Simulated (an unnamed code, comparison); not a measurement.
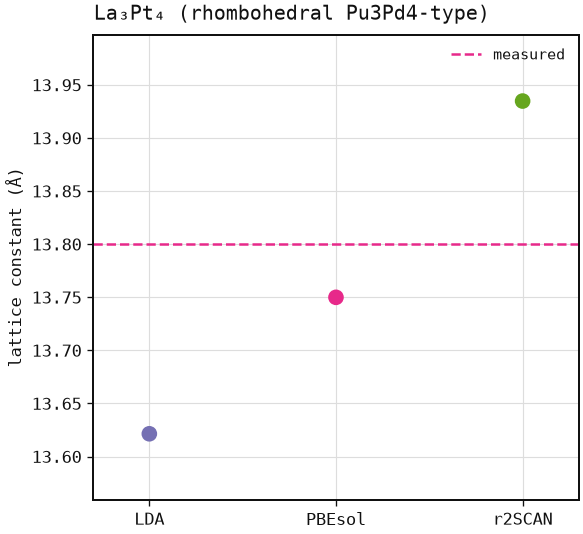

The plot gives the computed lattice constant a (R-3, standard setting, hexagonal axes) by several levels of theory beside the measured value for La₃Pt₄ (rhombohedral Pu3Pd4-type), space group R-3 (No. 148).

Computed with the unnamed code: density functional and related methods for the ideal system with static nuclei, beside a published experiment.

The measurement: powder XRD, Rietveld; arc-melted polycrystal with under 20% LaPt2 impurity.

Settings: LDA: 420 eV, k mesh 9×9×9, own relaxed cell; PBEsol: 420 eV, k mesh 9×9×9, own relaxed cell; r2SCAN: 500 eV, k mesh 9×9×9, own relaxed cell.

### What is the measured value?

The measured value is 13.8 Å.

### Which level comes nearest, and how far is each from the measurement?

Nearest: PBEsol. From nearest to farthest: PBEsol 13.75 (−0.4 %); r2SCAN 13.93 (+1.0 %); LDA 13.62 (−1.3 %) (values in Å).

Note: about the measurement: polycrystalline sample with under 20% LaPt2 impurity; measurement temperature not stated; about the measurement and the calculation: same hexagonal-axes lattice constant of the same phase; measured temperature not stated, computed static.

Notes kept with the whole set of runs made for this paper; some concern runs or levels that aren't shown here:
- Cells, moduli and phonons were computed without spin-orbit coupling.
- The levels differ in their occupations: smearing of 0.1 eV for LDA, r2SCAN; smearing of 0.15 eV for PBEsol.
- Plain PBE (with or without D3, U or spin-orbit coupling) is not among the levels shown.

The computed values:

| source | lattice constant (Å) |
| --- | --- |
| LDA | 13.62 |
| PBEsol | 13.75 |
| r2SCAN | 13.93 |
| measured | 13.80 |

Wall time of the runs with 14 atoms in the input, where recorded: LDA single point, 3.8 s; PBEsol single point, 3.9 s; r2SCAN single point, 9.4 s; PBEsol cell relaxation (2 runs), 5.1 to 6 min each; LDA cell relaxation, 6.9 min; r2SCAN cell relaxation, 11 min; PBEsol elastic-constant run, 71 min. They ran on 8 threads of various Arm Neoverse and Intel Xeon processors. The times give a sense of scale, and aren't a controlled comparison. The hosts were shared, so the times are rough. The unnamed code was a development build.
